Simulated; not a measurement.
**LuTlSe2: single-point calculation**

System: LuTlSe2 (R-3m, 4 atoms in the cell).
Method: DFT, PBEsol, all-electron LAPW, scalar-relativistic; levels and slopes about the band extrema at the converged density, no spin polarisation.

The structure derives from a Materials Project entry.

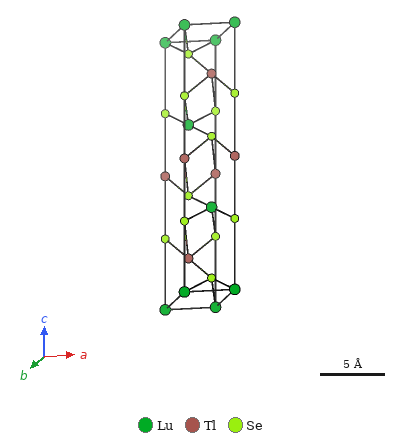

**Figure 1.** The structure as given in the input (ball-and-stick view of the cell 3 times as large as that of the calculation, set on its symmetry axes, seen at an oblique angle). Near neighbours in the crystal (not all of them lie inside the picture): Lu has 6 Se at 2.80 Å; Tl has 6 Se at 3.24 Å; Se has 3 Lu at 2.80 Å and 3 Tl at 3.24 Å.

### Input file
```yaml
crystal:
  lattice:
    - [2.01257260091, 1.1619593329, 7.63431921238]
    - [-2.01257260091, 1.1619593329, 7.63431921238]
    - [0.0, -2.3239186658, 7.63431921238]
  atoms:
    - { symbol: Lu, position: [0.0, 0.0, 0.0] }
    - { symbol: Tl, position: [0.5, 0.5, 0.5] }
    - { symbol: Se, position: [0.734673416059, 0.734673416059, 0.734673416059] }
    - { symbol: Se, position: [0.265326583941, 0.265326583941, 0.265326583941] }
kpoints:
  mp_grid: { grid: [6, 6, 6] }
scf:
  occupations: { method: fixed }
hamiltonian:
  xc: pbesol
  pseudopotentials: { kind: all_electron, lapw: { basis_error: 0.001 } }
output:
  eigenstates:
    kpoints:
      - [0.065809267, -0.50273922, -0.502739141]
      - [0.067410821, -0.504340774, -0.502739141]
      - [0.069012376, -0.505942328, -0.502739141]
      - [0.072215484, -0.509145437, -0.502739141]
      - [0.064207712, -0.501137665, -0.502739141]
      - [0.062606158, -0.499536111, -0.502739141]
      - [0.059403049, -0.496333002, -0.502739141]
      - [0.066733925, -0.501814562, -0.504588456]
      - [0.067658583, -0.500889904, -0.506437772]
      - [0.069507898, -0.499040588, -0.510136404]
      - [0.064884609, -0.503663877, -0.500889825]
      - [0.063959951, -0.504588535, -0.499040509]
      - [0.062110635, -0.506437851, -0.495341878]
      - [0.071884465, -0.496664021, -0.496663943]
      - [0.077959663, -0.490588823, -0.490588744]
      - [0.09011006, -0.478438427, -0.478438348]
      - [0.059734069, -0.508814418, -0.508814339]
      - [0.05365887, -0.514889616, -0.514889537]
      - [0.041508474, -0.527040012, -0.527039934]
      - [0.067595569, -0.503217858, -0.504046804]
      - [0.06938187, -0.503696496, -0.505354468]
      - [0.072954474, -0.504653772, -0.507969795]
      - [0.064022965, -0.502260581, -0.501431477]
      - [0.062236663, -0.501781943, -0.500123813]
      - [0.05866406, -0.500824667, -0.497508486]
      - [0.066287905, -0.504525521, -0.501431477]
      - [0.066766543, -0.506311823, -0.500123813]
      - [0.067723819, -0.509884427, -0.497508486]
      - [0.065330629, -0.500952918, -0.504046804]
      - [0.064851991, -0.499166616, -0.505354468]
      - [0.063894714, -0.495594012, -0.507969795]
      - [0.071237551, -0.499575876, -0.498443327]
      - [0.076665834, -0.496412532, -0.494147513]
      - [0.087522402, -0.490085844, -0.485555885]
      - [0.060380983, -0.505902563, -0.507034955]
      - [0.054952699, -0.509065907, -0.511330768]
      - [0.044096132, -0.515392595, -0.519922396]
      - [0.070758913, -0.497789574, -0.499750991]
      - [0.075708558, -0.492839928, -0.49676284]
      - [0.08560785, -0.482940637, -0.49078654]
      - [0.060859621, -0.507688865, -0.505727291]
      - [0.055909975, -0.512638511, -0.508715441]
      - [0.046010684, -0.522537802, -0.514691741]
      - [-0.5, -0.5, -0.5]
      - [-0.498398446, -0.501601554, -0.5]
      - [-0.496796891, -0.503203109, -0.5]
      - [-0.493593782, -0.506406218, -0.5]
      - [-0.499075342, -0.499075342, -0.501849316]
      - [-0.498150684, -0.498150684, -0.503698631]
      - [-0.496301369, -0.496301369, -0.507397263]
      - [-0.493924802, -0.493924802, -0.493924802]
      - [-0.487849604, -0.487849604, -0.487849604]
      - [-0.475699207, -0.475699207, -0.475699207]
      - [-0.498213698, -0.500478638, -0.501307664]
      - [-0.496427396, -0.500957276, -0.502615327]
      - [-0.492854793, -0.501914553, -0.505230655]
      - [-0.494571716, -0.496836656, -0.495704186]
      - [-0.489143432, -0.493673312, -0.491408372]
      - [-0.478286865, -0.487346625, -0.482816745]
      - [-0.495050354, -0.495050354, -0.49701185]
      - [-0.490100709, -0.490100709, -0.4940237]
      - [-0.480201417, -0.480201417, -0.488047399]
      - [-0.495033973, -0.496883289, -0.497560186]
      - [-0.490067947, -0.493766578, -0.495120371]
      - [-0.480135893, -0.487533156, -0.490240742]
    de_dk: true
    e_range: [-3, 3.825712517497]
checkpoint:
  read: ck
  post_process_only: true
```

Machine: 1 thread of AMD EPYC (Zen 5), 176 GiB of memory available, shared host.

Launch command:
```bash
dft run input.yaml --threads 1 --pin off --max-ram 3072MiB --backend cpu --events-out ev --progress --plain --runs-dir out
```

### Output
```
LAPW: plane waves up to 8.081 Å⁻¹, error target 1.0e-3 eV per atom; small_component_spin mean_spin; Se in spheres of 1.307 Å, 24 of its electrons in bands, Dirac shells []; Lu in spheres of 1.491 Å, 35 of its electrons in bands, Dirac shells []; Tl in spheres of 1.491 Å, 35 of its electrons in bands, Dirac shells [] (how accurate: hamiltonian.pseudopotentials.lapw.basis_error, Limitations)
Engine: dft, x86_64-unknown-linux-gnu
Pseudopotentials: kind: all_electron
Pseudopotential: Lu, LAPW, valence charge 35, lapw/all_electron/scalar/gaussian/Lu, Koelling and Harmon's equation, gaussian nucleus
Pseudopotential: Tl, LAPW, valence charge 35, lapw/all_electron/scalar/gaussian/Tl, Koelling and Harmon's equation, gaussian nucleus
Pseudopotential: Se, LAPW, valence charge 24, lapw/all_electron/scalar/gaussian/Se, Koelling and Harmon's equation, gaussian nucleus
Functional definition: PBEsol
  exchange = pbesol_x
  correlation = pbesol_c
Crystal: 4 atoms, lattice volume = 107.118 Å³
Basis set: ecut = 248.807375897235 eV, 961 PW (Γ), FFT grids on a1−a3, a2−a3, a3, exchange–correlation at level 2
Bands: 71, of which v1, the nominal top of the filled ones, is band 59 counted from 1 (58 counted from 0)
Symmetry: 12 space group operations
Space group: R-3m (ITA 166), of the structure as read, at distance tolerance 4.7e-5 Å
k-points: 32 of 216
Non-local potential: Lu, projectors of the file, none
Non-local potential: Tl, projectors of the file, none
Non-local potential: Se, projectors of the file, none
Initial density: read from a saved state, or passed on in memory by an earlier SCF of this step, an earlier step, the calling program or the single point that the run made first
Stability of the state it starts from, as read at its close in the unpolarized treatment: not read negative (Ritz values of 1 − χ₀K, real part plus size of imaginary part, from 0.97 to 0.98, by its mixing steps under the symmetry group of the SCF that read it)
Initial wavefunctions: plane waves of lowest kinetic energy (no species holds an atomic orbital)
Functional: x = pbesol(κ = 0.804, μ = 0.12345679012345678), c = pbesol(β = 0.046)
NSCF: frozen V_eff on 32 k-points
the basis was enlarged: its passes take 153.0 KiB over the memory plan, 1 of 1 planned eigensolver slots
SCF 1: post-processed at a frozen density
NSCF: frozen V_eff on 65 k-points
post-processed at a frozen density (a non-self-consistent diagonalisation pass)
Frozen density: held to its close (this run's Kohn–Sham map moves it by 0.804 times the closing residual that it is held to, a close tighter than 2.5e-8 e/Å³ being held as that figure; up to 4 times is held)
Free energy (F): -1078916.759684 eV
Harris-Foulkes:  -1078916.759684 eV  (|F-HF|=2.33e-10)
Internal energy: -1078916.759684 eV  (E = F + TS)
E sigma→0 (E₀):  -1078916.759684 eV
Fermi energy:    12.335744 eV
--- Per-component energies (eV) ---
  E_band       = -6741.105564
  E_kinetic    = 1206935.693337
  E_xc         = -22996.367039
  E_electrostatic = -2262856.085982  (all electrons and nuclei)
  E_smearing   = -0.000000  (= −TS)
  E_closure    = 0.000000  (closes the sum)
  E_atoms      = -1078896.311485  (free atoms, spherical and without spin; not in F)
  Σ components = -1078916.759684   (vs F -1078916.759684, Δ=0.00e0)
--- Band table (eV; the first three rows and the last of 32) ---
  k-point 0: bands = ["-194.9678", "-194.9678", "-174.7240", "-174.7221", "-174.7221", "-174.7091", "-174.7091", "-134.6438", "-134.6438", "-134.6272", "-134.6272", "-134.6272", "-134.6272", "-114.2687", "-97.5927", "-97.5923", "-97.5866", "-97.5866", "-97.5851", "-97.5851", "-97.5850", "-59.4716", "-59.4716", "-59.4307", "-44.1726", "-35.0779", "-35.0779", "-35.0778", "-35.0778", "-35.0777", "-35.0777", "-35.0627", "-35.0627", "-35.0627", "-35.0627", "-14.9064", "-14.8278", "-14.8278", "-1.3075", "-0.4150", "0.9299", "0.9299", "0.9764", "1.0483", "1.0483", "4.9940", "7.0261", "7.0369", "7.0369", "7.0653", "7.0840", "7.0840", "7.1040", "9.4958", "9.5889", "9.5889", "10.0101", "11.1752", "11.1752", "14.4835", "14.4916", "14.4916", "15.2463", "17.0938", "17.0938", "17.3685", "17.3685", "17.9366", "18.4787", "20.2348", "21.2566"]
  k-point 1: bands = ["-194.9678", "-194.9678", "-174.7240", "-174.7221", "-174.7221", "-174.7091", "-174.7091", "-134.6438", "-134.6438", "-134.6272", "-134.6272", "-134.6272", "-134.6272", "-114.2687", "-97.5927", "-97.5923", "-97.5866", "-97.5866", "-97.5851", "-97.5851", "-97.5850", "-59.4717", "-59.4716", "-59.4307", "-44.1721", "-35.0779", "-35.0779", "-35.0778", "-35.0778", "-35.0776", "-35.0776", "-35.0627", "-35.0627", "-35.0627", "-35.0626", "-14.9001", "-14.8554", "-14.8337", "-1.1070", "-0.4354", "0.9284", "0.9648", "1.0037", "1.0422", "1.0661", "5.2950", "7.0318", "7.0434", "7.0439", "7.0683", "7.0815", "7.0830", "7.0934", "8.6836", "9.0262", "9.6268", "10.5448", "10.8179", "10.8526", "14.0945", "14.7683", "15.0223", "15.4208", "15.7436", "16.3652", "17.7741", "18.2233", "18.5274", "18.9726", "19.7736", "20.6426"]
  k-point 2: bands = ["-194.9678", "-194.9678", "-174.7240", "-174.7221", "-174.7221", "-174.7091", "-174.7091", "-134.6438", "-134.6438", "-134.6272", "-134.6272", "-134.6272", "-134.6272", "-114.2687", "-97.5927", "-97.5923", "-97.5866", "-97.5866", "-97.5851", "-97.5851", "-97.5850", "-59.4719", "-59.4716", "-59.4306", "-44.1710", "-35.0779", "-35.0779", "-35.0778", "-35.0777", "-35.0776", "-35.0776", "-35.0627", "-35.0626", "-35.0625", "-35.0625", "-14.9107", "-14.8867", "-14.8456", "-0.6874", "-0.4398", "0.9089", "1.0220", "1.0414", "1.0441", "1.1217", "5.9409", "7.0349", "7.0546", "7.0591", "7.0750", "7.0764", "7.0845", "7.0864", "7.8272", "8.4260", "9.5809", "9.6750", "10.4190", "10.8715", "13.5887", "14.4058", "15.1147", "15.6804", "16.0208", "16.1062", "17.3665", "17.9416", "18.6441", "19.4025", "20.3565", "21.2612"]
  k-point 31: bands = ["-194.9678", "-194.9678", "-174.7240", "-174.7221", "-174.7221", "-174.7091", "-174.7091", "-134.6438", "-134.6438", "-134.6272", "-134.6272", "-134.6272", "-134.6272", "-114.2687", "-97.5927", "-97.5923", "-97.5866", "-97.5866", "-97.5851", "-97.5851", "-97.5850", "-59.4716", "-59.4716", "-59.4307", "-44.1726", "-35.0779", "-35.0779", "-35.0778", "-35.0778", "-35.0777", "-35.0777", "-35.0627", "-35.0627", "-35.0627", "-35.0627", "-14.9064", "-14.8278", "-14.8278", "-1.1817", "-0.6037", "0.9300", "0.9300", "0.9776", "1.0484", "1.0484", "5.5206", "7.0375", "7.0375", "7.0636", "7.0840", "7.0840", "7.1040", "7.1186", "7.5719", "9.5439", "9.5439", "11.2692", "11.2692", "12.3357", "13.9531", "14.4641", "14.4641", "15.0795", "16.2934", "16.3440", "16.3440", "18.9476", "18.9476", "19.8114", "19.8729", "19.8729"]
```

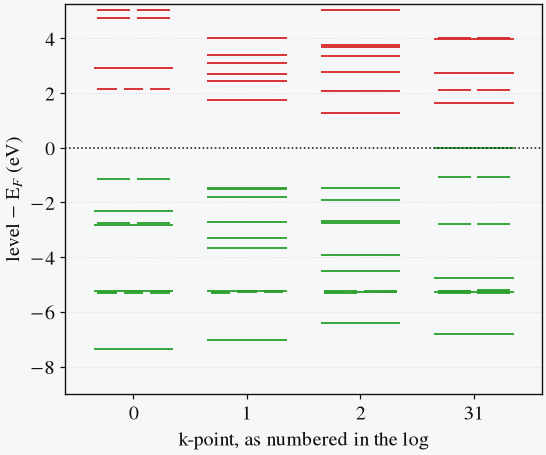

**Figure 2.** Kohn–Sham levels near the Fermi level (dotted) at the few k-points that the log prints; levels within 0.02 eV of each other stand side by side. Among these points the highest filled and lowest empty levels are 1.25 eV apart; the gap on the full mesh, 0.84 eV, has an edge at a point that isn't printed.

### Summary

| quantity | value |
| --- | --- |
| outcome | converged |
| space group (tolerance 0.01 Å) | R-3m (166) |
| electrons in bands (core shells apart) | 118 |
| free energy | −1078916.7597 eV |
| Fermi energy | 12.336 eV |
| gap on the k-point mesh | 0.84 eV |
| wall time | 34 s |
| peak memory | 0.66 GiB |

### Notes

Spin–orbit coupling is left out, which matters for Tl.
